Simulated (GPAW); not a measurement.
# BN: electron bands

BN in the hexagonal space group P6₃mc, a = 2.536 Å and c = 4.199 Å. The bands below were calculated in GPAW with the PBE functional (a plane-wave cutoff of 600 eV). Dots are the computed points. Zero is the top of the valence band.

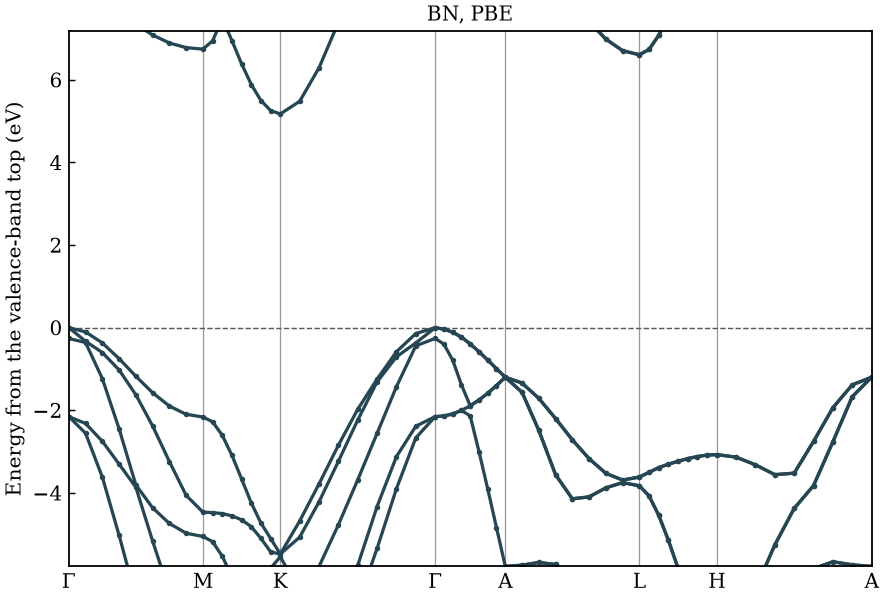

On the lines shown, the highest filled state is at Γ, the lowest empty one at K. The gap between them is 5.18 eV and indirect; the smallest vertical gap is 8.35 eV, between Γ and M (about 25 % of the way from Γ). Gaps from PBE tend to fall short of measured ones, often by a third or more.

```
point  highest filled (eV)  lowest empty (eV)  difference (eV)
    Γ                 0.00               8.42             8.42
    M                −2.16               6.75             8.91
    K                −5.48               5.18            10.65
    A                −1.20               9.59            10.79
    L                −3.62               6.61            10.22
    H                −3.07               9.36            12.43
```

Some of these levels lie outside the frame of the plot.

Measured cost of this study's runs, whether or not they are used above (GPAW, PBE, BN, 4 atoms, cutoff 600 eV), all on 4 MPI ranks of Arm Neoverse V2, shared host:

| run | k-mesh | wall time |
| --- | --- | --- |
| SCF | 9×9×6 | 5 s |
| bands | – | 4.8 s |

Each time is that of one step. Some steps read the files of earlier runs, which need not all be listed here.
